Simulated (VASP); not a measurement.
**A VASP study of NbB2 (PBEsol): structure first, properties next**

How well does PBEsol reproduce what experiment finds for NbB2? The cell is relaxed first, and properties follow on it. The steps: full relaxation (PBEsol), single point with fields (PBEsol), bands along the symmetry lines (PBEsol), density of states (PBEsol), vibrations at Γ (PBEsol) and core levels (PBEsol). The start is a cell from a database of measured crystal structures.

Main program and level: VASP 6.6.1; PBEsol; plane waves and PAW (Nb_sv, B).

The experiments to compare with:

For NbB2, AlB2-type hexagonal (arc-melted polycrystal), “Evidence of unconventional superconductivity in the Ni-doped NbB2 system” (2018, arxiv:1810.09976) gives, by powder XRD, Rietveld: lattice constant a (a of stoichiometric NbB2) 3.1125 ± 0.0005 Å [as-cast arc-melted sample; Rietveld fit of modest quality (S = 4.21)]; lattice constant c (c of stoichiometric NbB2) 3.2653 ± 0.0004 Å [as-cast arc-melted sample; Rietveld fit of modest quality (S = 4.21)].

Report form: the programs' logs are mostly left out.

The database entry behind the starting cell differs from later determinations by our own check (an axis about 1.2 % long against later determinations), so it need not match the best structure at ambient conditions.

## (1) The structure

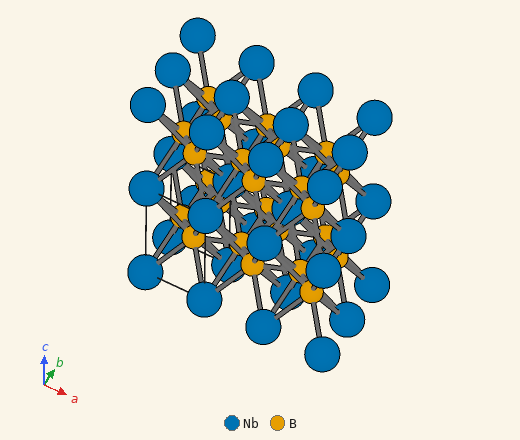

Start, viewed slightly off an axis; niobium blue, boron orange. 3×2×2 cells are drawn. Some periodic images of atoms are drawn too.

Coordinates:

```
Nb B
1.0
     3.08600    0.00000    0.00000
    -1.54300    2.67255    0.00000
     0.00000    0.00000    3.30600
Nb B
1 2
Direct
  0.00000 0.00000 0.00000
  0.33333 0.66667 0.50000
  0.66667 0.33333 0.50000
```

## (2) Full relaxation (PBEsol)

The start need not lie at this functional's minimum. ISIF = 3 frees volume, shape and positions, and EDIFFG sets the threshold on forces and stress at which the search stops. PBEsol restores the gradient expansion of exchange and is tuned for the cells of solids.

INCAR reads:

```
SYSTEM = NbB2
PREC = Accurate
ENCUT = 420
EDIFF = 1E-06
NELM = 100
ISMEAR = 0
SIGMA = 0.05
LREAL = .FALSE.
ALGO = Normal
GGA = PS
NBANDS = 15
LORBIT = 11
LWAVE = .FALSE.
LCHARG = .FALSE.
KPAR = 2
IBRION = 2
NSW = 60
ISIF = 3
EDIFFG = -0.01
```

POSCAR reads:

```
NbB2
1.0
    3.0860000000      0.0000000000      0.0000000000
   -1.5430000000      2.6725543961      0.0000000000
    0.0000000000      0.0000000000      3.3060000000
Nb B
1 2
Direct
    0.0000000000      0.0000000000      0.0000000000
    0.3333333333      0.6666666667      0.5000000000
    0.6666666667      0.3333333333      0.5000000000
```

KPOINTS reads:

```
Automatic mesh
0
Gamma
7 7 6
0 0 0
```

PAW data sets: Nb_sv and B (PBE family, release 64).

On the command line:

```bash
mpirun -np 2 vasp_std
```

It took 14 s on 2 MPI ranks of AMD EPYC 7R43, shared host; peak memory 0.23 GiB.

This run has no spin polarisation. Its electron count is odd, so without a moment it is a metal by construction. The k-mesh is coarse for a metal. The PAW data sets were made with PBE, which is usual practice but a small mismatch for other functionals. The run keeps the 24 symmetry operations of its start, so it cannot find a distortion of lower symmetry.

Little changed from the start: no atom moved by 0.005 Å and no cell edge by 0.1 %.

This step gave:

```yaml
electrons: 19
bands: 15
irreducible_k_points: 32
symmetry_operations: 24
free_energy_toten: -27.38 eV
energy_at_zero_smearing: -27.38 eV
fermi_energy: 12.82 eV
pressure: -0.03689 GPa
metallic: yes
scf_cycles_over_all_ionic_steps: 26
```

It ends with forces that vanish by symmetry and a pressure of -0.04 GPa. The volume lies +0.1 % from that of the database's start.

## (3) Single point with fields (PBEsol)

A single point on the relaxed cell gives a clean self-consistent state, with density, ELF and potential written out.

Edit INCAR of step 2 so:

```diff
@@ -13,7 +13,5 @@
 LWAVE = .FALSE.
-LCHARG = .FALSE.
-KPAR = 2
-IBRION = 2
-NSW = 60
-ISIF = 3
-EDIFFG = -0.01
+LCHARG = .TRUE.
+ISIF = 2
+LELF = .TRUE.
+LVHAR = .TRUE.
```

POSCAR reads:

```
NbB2
1.0
    3.0873590355      0.0000000000      0.0000000000
   -1.5436795177      2.6737313554      0.0000000000
    0.0000000000      0.0000000000      3.3061523506
Nb B
1 2
Direct
    0.0000000000      0.0000000000      0.0000000000
    0.3333333333      0.6666666667      0.5000000000
    0.6666666667      0.3333333333      0.5000000000
```

KPOINTS is that of step 2.

On the command line:

```bash
mpirun -np 2 vasp_std
```

It took 8 s on 2 MPI ranks; peak memory 0.18 GiB.

This step gave:

```
SCF cycles : 13
bands      : 16
pressure   : -0.03798 GPa
```

Valence electrons inside each PAW sphere by angular momentum. Sphere charges, by row:

```
atom  s (e)  p (e)  d (e)  tot (e)
 Nb1  2.152  6.057  2.585    10.79
  B2  0.666  1.305      0    1.972
  B3  0.666  1.305      0    1.972
```

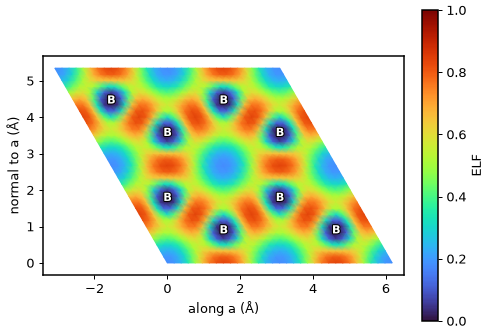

ELF in the ab plane at fractional z = 0.500, with atoms of B within 0.2 Å of it. It is the smooth field of the valence electrons, not physical close to the nuclei.

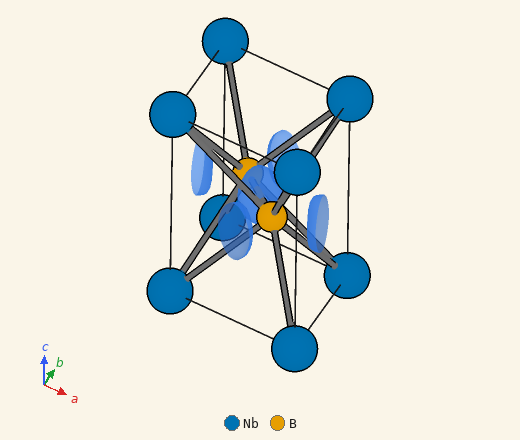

Surface of ELF = 0.76.

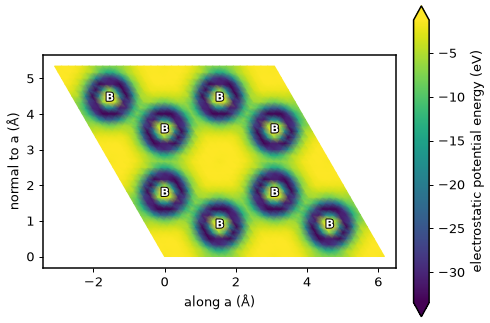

Electrostatic potential energy in the ab plane at fractional z = 0.500, with atoms of B within 0.2 Å of it. With pseudopotentials it is smooth inside the atoms' cores, unlike the true potential.

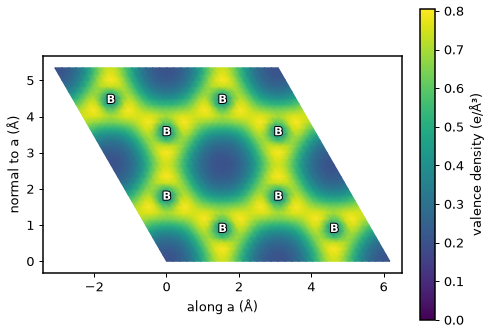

Valence density in the ab plane at fractional z = 0.500, with atoms of B within 0.2 Å of it. It is the smooth field of the valence electrons, not physical close to the nuclei.

In this run the pressure is -0.04 GPa, small enough to go on.

## (4) Bands along the symmetry lines (PBEsol)

Levels along the symmetry lines show where the bands peak and cross; KPOINTS_OPT computes them in the converged potential.

INCAR reads:

```
SYSTEM = NbB2
PREC = Accurate
ENCUT = 420
EDIFF = 1E-06
NELM = 100
ISMEAR = 0
SIGMA = 0.05
LREAL = .FALSE.
ALGO = Normal
GGA = PS
NBANDS = 22
LORBIT = 11
LWAVE = .FALSE.
LCHARG = .FALSE.
KPAR = 2
```

POSCAR is that of step 3.

KPOINTS is that of step 3.

KPOINTS_OPT reads:

```
Line mode
16
Line-mode
Reciprocal
  0.00000000   0.00000000   0.00000000 GAMMA
  0.50000000   0.00000000   0.00000000 M

  0.50000000   0.00000000   0.00000000 M
  0.33333333   0.33333333   0.00000000 K

  0.33333333   0.33333333   0.00000000 K
  0.00000000   0.00000000   0.00000000 GAMMA

  0.00000000   0.00000000   0.00000000 GAMMA
  0.00000000   0.00000000   0.50000000 A

  0.00000000   0.00000000   0.50000000 A
  0.50000000   0.00000000   0.50000000 L

  0.50000000   0.00000000   0.50000000 L
  0.33333333   0.33333333   0.50000000 H

  0.33333333   0.33333333   0.50000000 H
  0.00000000   0.00000000   0.50000000 A

  0.50000000   0.00000000   0.50000000 L
  0.50000000   0.00000000   0.00000000 M

  0.33333333   0.33333333   0.00000000 K
  0.33333333   0.33333333   0.50000000 H
```

On the command line:

```bash
mpirun -np 2 vasp_std
```

Run time: 28 s. Hardware: 2 MPI ranks; peak memory 0.23 GiB.

Spin-orbit coupling is off here; it would split degenerate levels.

Numbers from this step:

* SCF cycles: 12
* bands: 22
* pressure: -0.05787 GPa

The electronic bands at the labelled points (eV, zero at the Fermi level; # counts the bands kept):

| point | #1 | #2 | #3 | #4 | #5 | #6 | #7 | #8 |
| --- | --- | --- | --- | --- | --- | --- | --- | --- |
| Γ | -4.55 | -4.54 | -4.54 | -3.36 | 1.10 | 1.10 | 2.99 | 2.99 |
| M | -9.99 | -5.47 | -4.71 | -4.45 | 0.15 | 1.55 | 2.44 | 3.06 |
| K | -9.33 | -8.76 | -4.02 | -4.02 | -0.16 | -0.16 | 0.93 | 7.24 |
| Γ | -4.55 | -4.54 | -4.54 | -3.36 | 1.10 | 1.10 | 2.99 | 2.99 |
| A | -8.86 | -2.15 | -2.15 | -1.96 | -1.96 | -1.38 | -1.38 | 0.46 |
| L | -8.38 | -6.49 | -6.08 | -3.61 | 2.00 | 2.82 | 3.43 | 4.95 |
| H | -10.40 | -6.39 | -4.55 | -4.55 | 2.09 | 4.54 | 4.54 | 4.96 |
| A | -8.86 | -2.15 | -2.15 | -1.96 | -1.96 | -1.38 | -1.38 | 0.46 |
| jump to L | -8.38 | -6.49 | -6.08 | -3.61 | 2.00 | 2.82 | 3.43 | 4.95 |
| M | -9.99 | -5.47 | -4.71 | -4.45 | 0.15 | 1.55 | 2.44 | 3.06 |
| jump to K | -9.33 | -8.76 | -4.02 | -4.02 | -0.16 | -0.16 | 0.93 | 7.24 |
| H | -10.40 | -6.39 | -4.55 | -4.55 | 2.09 | 4.54 | 4.54 | 4.96 |

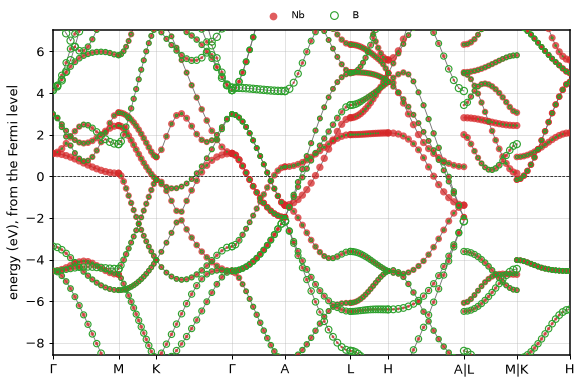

Electronic bands along the path; dots are coloured as in the legend, and their area grows with the weight.

There is no gap at this level.

## (5) Density of states (PBEsol)

A density of states needs more k-points than a total energy; ISMEAR = -5 takes tetrahedra, and LORBIT projects the states on the PAW spheres. The mesh is finer than in the run before.

Edit INCAR of step 4 so:

```diff
@@ -5,3 +5,3 @@
 NELM = 100
-ISMEAR = 0
+ISMEAR = -5
 SIGMA = 0.05
@@ -15 +15,2 @@
 KPAR = 2
+NEDOS = 2001
```

POSCAR is that of step 4.

KPOINTS reads:

```
Automatic mesh
0
Gamma
11 11 9
0 0 0
```

On the command line:

```bash
mpirun -np 2 vasp_std
```

Elapsed: 19 s, on 2 MPI ranks; peak memory 0.25 GiB.

With tetrahedra the forces and stress of a metal are not exact derivatives of the energy.

Numbers from this step:

* irreducible k-points: 80
* free energy (TOTEN): -27.41 eV
* Fermi energy: 12.68 eV
* pressure: -0.1770 GPa
* DOS at the Fermi level: 1.015 states/eV/cell

The density of states has structure finer than the step of the table below, so its rows give means over 2 eV, whole bins alone (the curve runs from -12.0 to 6.62 eV). Peaks (eV: height): total -6.2: 2.03, -4.7: 3.38, 2.7: 2.51, 5.7: 1.74; Nb d -4.7: 0.862, 2.7: 1.72, 5.2: 0.673; B p -6.3: 0.829, -4.7: 1.05, 2.6: 0.287, 5.5: 0.447; Nb p -6.3: 0.0501, -4.7: 0.123, -3.9: 0.0824, 6.4: 0.0354; B s -11.5: 0.437, -9.3: 0.251, 3.7: 0.109, 5.2: 0.159.

States under -12.0 eV and over 6.6 eV are left out. Density of states against energy, zero at the Fermi level; means over each step; values in states/eV/cell:

```
energy (eV)  total    Nb d     B p     Nb p      B s     Nb s
        -10  0.452  0.0402  0.0764   0.0122    0.151  0.00765
         -8  0.665  0.0772   0.182   0.0148    0.115   0.0206
         -6   1.21   0.223   0.438   0.0308   0.0398   0.0251
         -4   1.66   0.517   0.447   0.0519  0.00840  0.00538
         -2  0.343   0.182  0.0492  0.00130   5.4e-4   4.2e-4
          0   1.04   0.600   0.141  0.00485   0.0146  0.00307
          2   1.69    1.10   0.208   0.0101   0.0417  0.00712
          4   1.02   0.536   0.163   0.0105   0.0660   0.0214
```

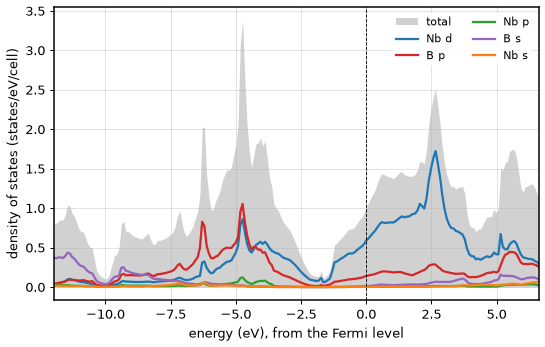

Density of states against energy.

The finer mesh and the other smearing move the Fermi level by -0.13 eV from the 7×7×6 run, one measure of the sampling error in the zero of the bands above. Of the states within 0.3 eV of the Fermi level, the largest shares in the PAW spheres are Nb d 58 % and B p 14 %. The rest lies in smaller channels or between the spheres.

## (6) Vibrations at Γ (PBEsol)

Zone-centre modes test whether the atoms sit at a minimum within this cell. IBRION = 8 takes the force constants from linear response, which needs tightly converged orbitals.

INCAR reads:

```
SYSTEM = NbB2
PREC = Accurate
ENCUT = 420
EDIFF = 1E-08
NELM = 100
ISMEAR = 1
SIGMA = 0.2
LREAL = .FALSE.
ALGO = Normal
GGA = PS
NBANDS = 15
LORBIT = 11
LWAVE = .FALSE.
LCHARG = .FALSE.
KPAR = 2
IBRION = 8
ISIF = 2
```

POSCAR is that of step 5.

KPOINTS reads:

```
Automatic mesh
0
Gamma
14 14 12
0 0 0
```

On the command line:

```bash
mpirun -np 2 vasp_std
```

Run time: 11 min. Hardware: 2 MPI ranks; peak memory 0.99 GiB; 22 min of CPU time.

Energies printed during the response cycles are not total energies of the cell.

Numbers from this step:

| Quantity | Value |
| --- | --- |
| bands | 15 |
| irreducible k-points | 168 |
| pressure of the cell | -0.1800 GPa |
| largest force of the cell | 0 eV/Å |
| Fermi energy | 12.62 eV |

Modes at Γ, with each element's share of the kinetic energy:

```csv
mode,frequency (cm⁻¹),symmetry,Nb %,B %
1,-0.2,acoustic,81,19
2,-0.2,acoustic,81,19
3,0.0,acoustic,81,19
4,434.7,E1u,19,81
5,434.7,E1u,19,81
6,488.0,A2u,19,81
7,552.6,Bg,0,100
8,825.4,E2g,0,100
9,825.4,E2g,0,100
```

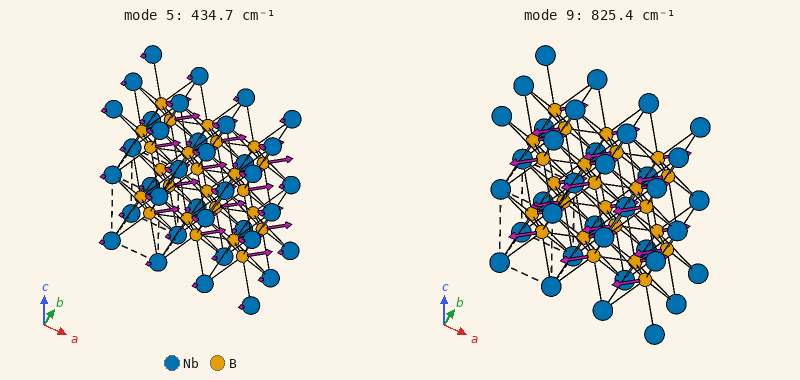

Displacement patterns of modes 5 and 9 at Γ; arrows are exaggerated. 3×2×2 cells are drawn. Some periodic images of atoms are drawn too.

The three acoustic modes lie within 0.2 cm⁻¹ of zero, and all others are real. By the characters of their eigenvectors the optical modes sort into (cm⁻¹) Raman active: E2g 825; infrared active: E1u 435, A2u 488; silent: Bg 553. B labels carry no number here, since it depends on the setting of the axes. With a centre of inversion no mode is active in both.

## (7) Core levels (PBEsol)

Core levels shift with the potential at each site, so they tell like atoms on unlike sites apart.

INCAR reads:

```
SYSTEM = NbB2
PREC = Accurate
ENCUT = 420
EDIFF = 1E-06
NELM = 100
ISMEAR = 0
SIGMA = 0.05
LREAL = .FALSE.
ALGO = Normal
GGA = PS
NBANDS = 15
LORBIT = 11
LWAVE = .FALSE.
LCHARG = .FALSE.
KPAR = 2
ICORELEVEL = 1
```

POSCAR is that of step 6.

KPOINTS reads:

```
Automatic mesh
0
Gamma
7 7 6
0 0 0
```

On the command line:

```bash
mpirun -np 2 vasp_std
```

Run time: 7.2 s. Hardware: 2 MPI ranks; peak memory 0.21 GiB; 13 s of CPU time.

These are scalar-relativistic Kohn-Sham levels of the ground state, with no core hole, so they are not binding energies.

Numbers from this step:

* SCF cycles: 13
* irreducible k-points: 32
* free energy (TOTEN): -27.38 eV
* Fermi energy: 12.82 eV
* pressure: -0.02848 GPa

Kohn-Sham core levels. Core levels, by row:

```csv
atom,shell,level below the Fermi level (eV)
Nb1,1s,18803
Nb1,2s,2628
Nb1,2p,2346
Nb1,3s,436.3
Nb1,3p,344.2
Nb1,3d,193.7
B2,1s,174.4
B3,1s,174.4
```

Atoms of one element give levels within 0.1 eV of each other.

## (8) Outcome

```json
{"relaxed volume": "9.097 Å³/atom", "relaxed conventional cell a, b, c": "3.087, 3.087, 3.306 Å; angles 90.0, 90.0, 120.0°", "space group after relaxing, within 0.02 Å": "P6/mmm (No. 191)", "band gap": "none, a metal", "DOS at the Fermi level": "1.02 states/eV/cell", "highest zone-centre mode": "825 cm⁻¹", "shallowest level of the frozen cores": "B2 1s, 174.4 eV deep"}
```

**Reading.** With PBEsol, NbB2 relaxes to 9.097 Å³/atom in space group P6/mmm (held by the symmetry of the run) and comes out as a metal. Against the listed cell the volume lies +0.1 % (a under 0.05 %, c under 0.05 %). Bands along the symmetry lines (PBEsol): Of the bands kept, 4 cross the Fermi level on this path. Vibrations at Γ (PBEsol): The highest mode in this list at Γ, 825.4 cm⁻¹, is mostly motion of B (100 % of the kinetic energy). Spin-orbit coupling is left out; it would split some degenerate bands. The k-sampling is coarse for a metal, so the Fermi level, pressures and the shape of the cell carry errors. With an odd electron count and no spin the cell is a metal by construction. Modes at Γ alone can't show that the crystal is stable at other wave vectors. No search among competing phases was made, and a listed structure need not be the one stable at ambient conditions. All values are for a static lattice at zero temperature.

Computed beside measured:

```
              quantity  measured          PBEsol
lattice constant a (Å)    3.1125  3.087 (-0.8 %)
lattice constant c (Å)    3.2653  3.306 (+1.3 %)
```

Measured values from arxiv:1810.09976 (2018).

Verdict: The lattice constant a is off by -0.8 %: fair agreement. The lattice constant c is off by +1.3 %: fair agreement. The grades are ours: good and fair within 0.7 and 1.5 % for the lattice constant a and 0.8 and 2 % for the lattice constant c. For lattice constants the calculation has a static lattice, without zero-point motion or thermal expansion.

[Lines on the potential files, build, host, timing and source positions are cut from VASP's logs without a mark.]

[Logs are printed without paths, hosts, clocks, repeated set-up lines and the standing remarks that a program may print on its own settings, such as how far it seeks lower states.]

[Hosts, paths, dates, database ids (printed as entryN), source tags and the programs' standing remarks are cut or masked in the printed files.]

[A measured line is paired with the nearest computed mode of its activity, which favours agreement.]

[In band tables of VASP the shares of atoms and orbitals are scaled to a sum of 1 inside the atoms' spheres.]
